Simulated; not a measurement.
**TaN: single-point calculation**

TaN (P1, 8 atoms in the cell), computed with DFT LDA, scalar-relativistic, plane waves, PAW, no spin polarisation.

The structure derives from an entry of the Crystallography Open Database. Figures and captions count atoms from 1; the log counts them from 0 in places.

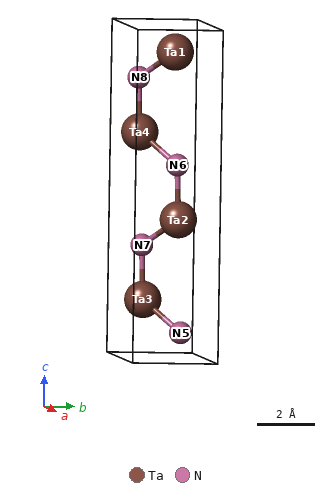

The input geometry (ball-and-stick view of the cell of the calculation, set on other vectors, seen at an oblique angle; atoms are numbered from 1 in the order of the input).

Input
```yaml
crystal:
  lattice:
    - [-3.1035877079, 0.0, 0.0]
    - [-1.5517938539, -2.6877857979, 0.0]
    - [-2.0690584719, -2.2398214983, 12.0200957435]
  atoms:
    - { symbol: Ta, position: [0.103677045, -0.4321876279, 0.9186251535] }
    - { symbol: Ta, position: [0.228677045, -0.0155209613, 0.4186251535] }
    - { symbol: Ta, position: [0.6245103783, 0.5261457054, 0.1686251535] }
    - { symbol: Ta, position: [0.4995103783, 0.1094790387, 0.6686251535] }
    - { symbol: "N", position: [0.3129896217, 0.2655209612, 0.0813748465] }
    - { symbol: "N", position: [0.1879896217, -0.1511457054, 0.5813748465] }
    - { symbol: "N", position: [0.583822955, 0.3905209612, 0.3313748465] }
    - { symbol: "N", position: [0.458822955, -0.0261457054, 0.8313748465] }
basis:
  ecutwfc: 520.0
kpoints:
  mp_grid: { grid: [14, 14, 4] }
hamiltonian:
  xc: lda
scf:
  occupations: { method: gaussian, width: 0.15 }
output:
  forces: true
  stress: true
  eigenvalues: true
  write_density: true
  write_potential: true
  elf: true
  volumetric_format: npy
```

Hardware: 4 threads of Intel Xeon (Granite Rapids), 32 GiB of memory available, shared host.

Launched with:
```bash
dft run input.yaml --threads 4 --pin off --max-ram 8192MiB --backend cpu --events-out ev --progress --plain --runs-dir out
```

Output
```
Engine: dft, x86_64-unknown-linux-gnu
Pseudopotentials: kind: paw
Pseudopotential: Ta, paw, valence charge 13, recommended cutoff 420 eV (normal), Ta.paw
Pseudopotential: N, paw, valence charge 5, recommended cutoff 420 eV (normal), N.paw
Functional definition: SPW92
  exchange = slater_x
  correlation = pw_c
Crystal: 8 atoms, lattice volume = 100.269 Å³
Basis set: ecut = 520 eV, 2671 PW (Γ)
Bands: 44, of which v1, the nominal top of the filled ones, is band 36 counted from 1 (35 counted from 0)
Symmetry: 1 space group operations
Space group: P1 (ITA 1), of the structure as read, at distance tolerance 4.6e-5 Å
k-points: 396 of 784 (time reversal used)
Non-local potential: Ta, projectors of the file, l = 0: 3, l = 1: 2, l = 2: 2, l = 3: 1
Non-local potential: N, projectors of the file, l = 0: 2, l = 1: 2, l = 2: 1
PAW form: soft (Blöchl's): semilocal exchange-correlation on the pseudo side does not see the compensation charge
PAW frozen core: Ta, regenerated for the run's functional, and the local potential with it (the file was generated under x = pbe(κ = 0.804, μ = 0.2195149727645171), c = pbe(β = 0.06672455060314922))
PAW frozen core: N, regenerated for the run's functional, and the local potential with it (the file was generated under x = pbe(κ = 0.804, μ = 0.2195149727645171), c = pbe(β = 0.06672455060314922))
PAW one-centre angular grid: Ta, 590 points (default); XC on 64 Gauss nodes
PAW one-centre angular grid: N, 110 points (default); XC on 64 Gauss nodes
Initial density: superposition of atomic densities (neutral atoms: chi_scale 0, normalization atom), corrected by the library's trained network
Initial wavefunctions: pseudopotential atomic-orbital guess
Functional: x = slater, c = lda
SCF iter   1: F=—  HF=-40233.106641 eV  |F-HF|=—  |Δ(HF+E_count)|=         —  Δρ=1.83e-2  dr2=3.97e-1  ethr=1.77e-3  ⟨swp⟩=5.7  Hψ=67862  notcnv=0
preconditioner: auto → Kerker (q_TF=auto, 2.582 Å⁻¹)  [metal: Δε(μ)=0.007 eV  Ē_g=8.489 eV  σ=0.150 eV  W_gap=0.03  n_scr=34 (ndim 8)  ℏωp=23.5 eV  f_vac=0.000  D(μ)=1.73/eV (n_scr^D=6)]
SCF iter   2: F=—  HF=-40233.031157 eV  |F-HF|=—  |Δ(HF+E_count)|=   7.55e-2  Δρ=5.94e-3  dr2=2.37e-2  ethr=5.52e-4  ⟨swp⟩=2.0  Hψ=28107  notcnv=0  defer=56
SCF iter   3: F=—  HF=-40233.027462 eV  |F-HF|=—  |Δ(HF+E_count)|=   3.69e-3  Δρ=2.98e-3  dr2=7.50e-3  ethr=3.29e-5  ⟨swp⟩=1.2  Hψ=16849  notcnv=0  defer=56
SCF iter   4: F=—  HF=-40233.025858 eV  |F-HF|=—  |Δ(HF+E_count)|=   1.60e-3  Δρ=4.36e-4  dr2=3.34e-4  ethr=1.04e-5  ⟨swp⟩=2.4  Hψ=24161  notcnv=0  defer=56
SCF iter   5: F=—  HF=-40233.025827 eV  |F-HF|=—  |Δ(HF+E_count)|=   3.14e-5  Δρ=1.74e-4  dr2=4.68e-5  ethr=4.64e-7  ⟨swp⟩=2.3  Hψ=22097  notcnv=0  defer=56
SCF iter   6: F=—  HF=-40233.025820 eV  |F-HF|=—  |Δ(HF+E_count)|=   6.87e-6  Δρ=9.87e-5  dr2=1.58e-5  ethr=6.50e-8  ⟨swp⟩=2.0  Hψ=24619  notcnv=0  defer=52
SCF iter   7: F=—  HF=-40233.025818 eV  |F-HF|=—  |Δ(HF+E_count)|=   2.36e-6  Δρ=2.13e-5  dr2=1.82e-6  ethr=2.19e-8  ⟨swp⟩=2.0  Hψ=23176  notcnv=0  defer=50
SCF iter   8: F=—  HF=-40233.025818 eV  |F-HF|=—  |Δ(HF+E_count)|=   1.77e-7  Δρ=6.88e-6  dr2=1.59e-7  ethr=2.52e-9  ⟨swp⟩=2.6  Hψ=23201  notcnv=0  defer=50
SCF iter   9: F=-40233.025818 eV  HF=-40233.025818 eV  |F-HF|=1.13e-8  |Δ(HF+E_count)|=   1.33e-8  Δρ=2.91e-6  dr2=1.60e-8  ethr=1.39e-10  ⟨swp⟩=14.1  Hψ=114153  notcnv=0
SCF 1 converged in 9 iterations: F = -40233.025818 eV  dr2 = 1.60e-8
  greatest PAW one-centre occupation: 1.000 electrons in one spin orbital (limit 2), on the Ta atom at site 2 (counted from 0), in its partial waves of l = 0
```

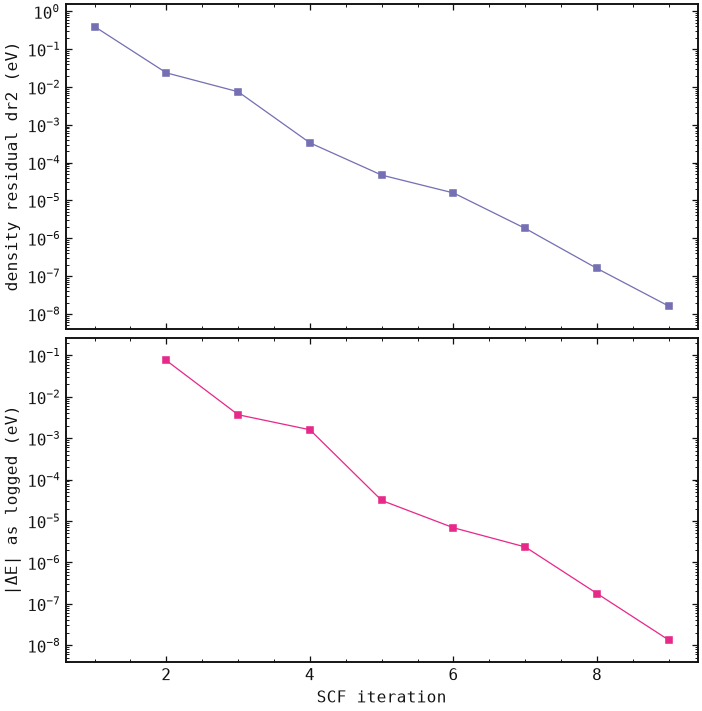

Convergence of the self-consistent field: density residual dr2 and size of the energy change against the SCF iteration. The residual falls at every step.

```
SCF converged after 9 iterations
Free energy (F): -40233.025818 eV
Harris-Foulkes:  -40233.025818 eV  (|F-HF|=1.13e-8)
Internal energy: -40233.006296 eV  (E = F + TS)
E sigma→0 (E₀):  -40233.016057 eV
Entropy (-TS):   -0.019522 eV (-2.440 meV/atom)
Fermi energy:    16.839228 eV
--- Per-component energies (eV) ---
  E_band       = -453.961042
  E_kinetic    = 1993.281931
  E_local      = -3205.056912  (includes V_loc(G=0)·N_el)
  E_nonlocal   = 272.119563
  E_hartree    = 1081.288883
  E_xc         = -1105.830412
  E_vxc        = -1120.898679  (∫ρ·V_xc dr)
  E_paw        = -33070.467186  (= ΣΔE_a)
  E_vpaw       = -555.985792  (= ΣTr[D̂ρ^β])
  E_aug_tail   = 0.000284  (compensation charges beyond the density's cutoff)
  E_ewald      = -6199.698233
  E_core_change = 1.355787  (= ΣΔE_core)
  E_smearing   = -0.019522  (= −TS)
  E_closure    = 0.000000  (closes the sum)
  Σ components = -40233.025818   (vs F -40233.025818, Δ=0.00e0)
--- Forces (eV/Å), atoms counted from 1 ---
  atom   1  Ta    -1.10747008     0.82027281     0.53200863
  atom   2  Ta    -0.02948250     0.01848807     0.00297172
  atom   3  Ta     0.09777263    -0.12584065     0.27606895
  atom   4  Ta    -0.01894985     0.00747406     0.02895253
  atom   5  N      0.65835383    -0.37731826    -1.28242924
  atom   6  N      0.01816630    -0.01278350    -0.07589927
  atom   7  N      0.01067670    -0.01649372     0.13305551
  atom   8  N      0.37092858    -0.31379351     0.38525255
  max |Σ_I F_I| component: 1.86e-5 eV/Å
--- Stress (GPa, compression-positive) ---
       -1.747005       0.466946       1.636415
        0.466946      -1.873527      -1.184838
        1.636415      -1.184838      -1.964995
  P = ⅓ Tr σ = -1.8618 GPa (-18.618 kbar)
--- Band table (eV; the first three rows and the last of 396) ---
  k-point 0: bands = ["-51.8263", "-51.6558", "-51.6445", "-51.5673", "-18.6822", "-18.5014", "-18.4290", "-18.2464", "-18.1324", "-18.0796", "-17.9553", "-17.9541", "-17.9377", "-17.9359", "-17.8806", "-17.8559", "-0.1480", "0.6522", "0.7014", "1.5325", "9.1122", "9.3679", "9.4196", "9.7917", "11.2863", "11.3525", "11.5161", "11.6480", "11.7394", "11.8610", "12.0713", "12.1668", "16.1671", "16.4056", "16.9527", "16.9930", "17.1669", "17.2673", "17.6790", "17.7583", "17.8334", "18.0000", "18.7910", "18.9811"]
  k-point 1: bands = ["-51.8263", "-51.6558", "-51.6445", "-51.5673", "-18.6710", "-18.5446", "-18.3837", "-18.2596", "-18.1324", "-18.0797", "-17.9553", "-17.9541", "-17.9377", "-17.9359", "-17.8806", "-17.8559", "-0.0868", "0.3571", "1.0008", "1.4675", "9.1011", "9.3673", "9.4552", "9.7612", "11.3125", "11.3369", "11.5318", "11.5486", "11.8371", "11.8646", "12.0786", "12.1316", "16.2798", "16.4859", "16.9131", "17.0308", "17.0770", "17.1559", "17.4841", "17.6075", "18.0930", "18.1797", "18.7630", "18.8329"]
  k-point 2: bands = ["-51.8263", "-51.6558", "-51.6445", "-51.5673", "-18.6543", "-18.5799", "-18.3435", "-18.2812", "-18.1324", "-18.0797", "-17.9553", "-17.9541", "-17.9376", "-17.9359", "-17.8806", "-17.8559", "0.0717", "0.1084", "1.2525", "1.3064", "9.0920", "9.3614", "9.5034", "9.7212", "11.3241", "11.3666", "11.4346", "11.5807", "11.8107", "11.9797", "12.0604", "12.0850", "16.5486", "16.5830", "16.6269", "16.9340", "17.1491", "17.2677", "17.3005", "17.4029", "18.2855", "18.4300", "18.5409", "18.7674"]
  k-point 395: bands = ["-51.7879", "-51.6165", "-51.6068", "-51.5289", "-18.7675", "-18.6148", "-18.5994", "-18.5364", "-18.4513", "-18.3461", "-18.3029", "-18.2537", "-18.2186", "-18.1053", "-18.0780", "-18.0068", "1.1877", "1.4513", "1.5242", "1.8292", "9.1519", "9.3095", "9.4134", "9.6107", "10.8348", "11.0886", "11.2325", "11.2758", "11.8381", "12.0352", "12.2343", "12.9263", "14.6587", "15.6757", "16.0606", "16.4029", "18.0643", "18.2705", "18.4595", "19.0761", "19.3054", "19.9914", "20.2805", "20.3609"]
```

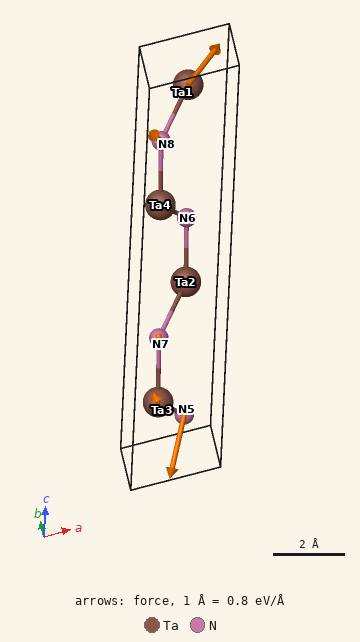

Forces on the atoms as orange arrows (ball-and-stick view of the cell of the calculation, set on other vectors, seen at an oblique angle; atoms are numbered from 1 in the order of the input); the smallest are left out. The largest act on N5 (1.49 eV/Å); Ta1 (1.48 eV/Å); N8 (0.62 eV/Å). The geometry is not a stationary point of this energy.

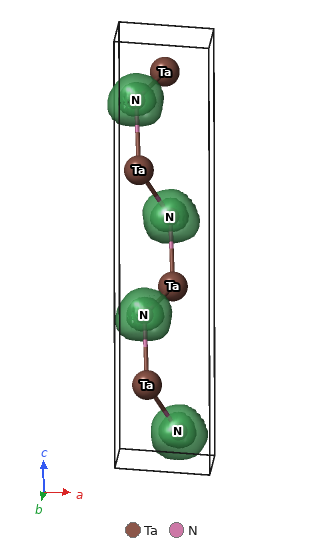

Isosurface of the ELF at 0.75 (green), seen at an oblique angle. Only the valence region is drawn (cores and ρ < 0.01 e/Å³ removed). Sticks mark near contacts. The outline is the cell set on symmetry axes. Profiles from the grid: Ta–N (1.96 Å): the ELF peaks at about 0.85 in the valence shell of N, 0.6 Å from its nucleus, and drops to about 0.30 between the two atoms. Ta–Ta (3.10 Å): the ELF is about 0.30 at the midpoint; no shared electron pair. Core electrons are frozen (PAW), so the fields are smoothed inside the atomic spheres.

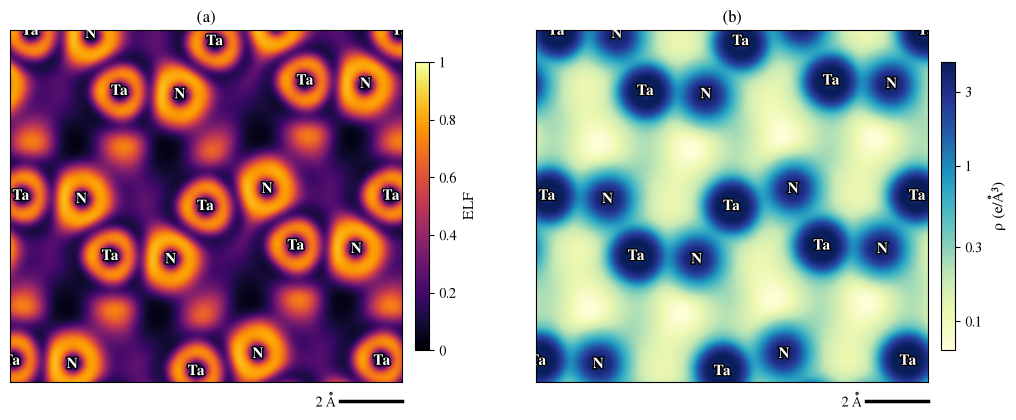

(a) ELF; (b) valence charge density (pseudo) on the (11̄0) plane of the conventional cell. Atoms in the plane: Ta and N. Ta–N (1.96 Å): ρ is about 1.1 e/Å³ halfway; the ELF peaks at about 0.85 in the valence shell of N, 0.6 Å from its nucleus, and drops to about 0.30 between the two atoms. Ta–N (2.07 Å): the density is about 0.8 e/Å³ at the midpoint; the ELF is about 0.25 at the midpoint (a polar contact without a shared pair, in a metal). Ta–Ta (3.21 Å): the density is about 0.24 e/Å³ at the midpoint; the ELF is about 0.35 at the midpoint (no localised pair between them). Away from the nuclei the density in this plane falls to 0.07 e/Å³ at its lowest. The strong features right at Ta lie inside the PAW spheres (semicore, d or f shells) and say nothing about bonding.

Results in brief

```tsv
quantity	value
outcome	converged
space group (tolerance 0.01 Å)	P1 (1)
electrons treated	72
free energy	−40233.0258 eV
Fermi energy	16.839 eV
gap on the k-point mesh	none (metallic)
pressure	−1.86 GPa
largest force (length of the vector)	1.490 eV/Å
wall time	30 s (CPU time 2 min)
peak memory	1.7 GiB
```

Spin–orbit coupling is left out, which matters for Ta.
